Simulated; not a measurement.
Single-point calculation of Co$_{3}$S$_{2}$ (charge +1)

System: Co$_{3}$S$_{2}$, charge +1.
Method: RKS PBEsol/def2-SVP.

Some settings of this run were made unusual or wrong on purpose. The geometry comes from this level: r2SCAN-D4/def2-SVP.

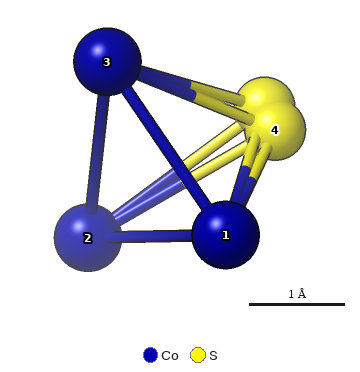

The structure as given in the input (ball-and-stick view, seen at a tilt; atoms are numbered from 1 in the order of the input). Sticks mark near contacts. Bond lengths as drawn: Co–Co 2.22 to 2.37 Å, Co–S 1.91 to 2.31 Å and S–S 0.30 Å.

The input
```yaml
crystal:
  periodic: [false, false, false]
  atoms:
    - {symbol: Co, position_ang: [1.219108, 0.333218, -0.269433]}
    - {symbol: Co, position_ang: [-0.281167, -1.296227, 0.143674]}
    - {symbol: Co, position_ang: [-0.869283, 0.996314, 0.107594]}
    - {symbol: S, position_ang: [0.012294, 0.009662, -1.712354]}
    - {symbol: S, position_ang: [-0.287706, 0.009662, -1.762354]}
basis:
  gaussian: {orbitals: def2-SVP}
total_charge: 1
hamiltonian: {xc: {name: PBEsol}}
```

Machine: 4 threads of Intel Xeon @ 2.70GHz, 180 GiB of memory available, shared host.

Launched with:
```bash
dft run in.yaml --threads 4 --pin off --events-out ev --progress --plain --max-ram 4787MiB
```

The program's output
```
Functional definition: PBEsol
  name "PBEsol"
  cite "Perdew et al., Phys. Rev. Lett. 100, 136406 (2008) doi:10.1103/PhysRevLett.100.136406"
  cite "Perdew, Burke & Ernzerhof, Phys. Rev. Lett. 77, 3865 (1996) doi:10.1103/PhysRevLett.77.3865"
  parent pbesol
  exchange = pbesol_x
  correlation = pbesol_c
1568 factors; their error is unknown
mean field evaluation 1: about -131672.5078 eV, gradient 2.0e2 eV
mean field evaluation 2: about -130036.0219 eV, gradient 5.4e2 eV
mean field evaluation 4: about -131482.2311 eV, gradient 3.0e2 eV
mean field evaluation 8: about -131729.3100 eV, gradient 3.3e1 eV
mean field evaluation 16: about -131731.6855 eV, gradient 3.0e-1 eV
mean field evaluation 32: about -131726.3024 eV, gradient 5.4e1 eV
mean field evaluation 64: about -131731.4913 eV, gradient 4.3e0 eV
mean field evaluation 96: about -131728.4347 eV, gradient 3.1e1 eV
mean field evaluation 128: about -131729.7603 eV, gradient 1.8e1 eV
a density is far from that of the atoms, so the factors are made again for it
1490 factors; integrals over basis functions are off by at most 3.0e-4 eV
mean field -131731.53665479 eV, -4841.0446812209 hartree, gradient 1.5e-5 eV, S^2 0.000000; 0 other end points of the search recorded, 0 dependent functions left out
reference -131731.53670604 eV, -4841.0446831043 hartree; 56, 56 occupied and 73, 73 virtual orbitals, 1490 factors
Total energy: -131731.53670604 eV, -4841.0446831043 hartree
```

What the run reported

| quantity | value |
| --- | --- |
| outcome | converged |
| total energy | −131731.5367 eV |
| SCF solution under orbital rotations | stable |
| wall time | 16 s (CPU time 54 s) |
| peak memory | 0.29 GiB |

The input was spoiled on purpose: two atoms are placed far too close. The run converged all the same; its numbers are those of the faulty input and shouldn't be used.
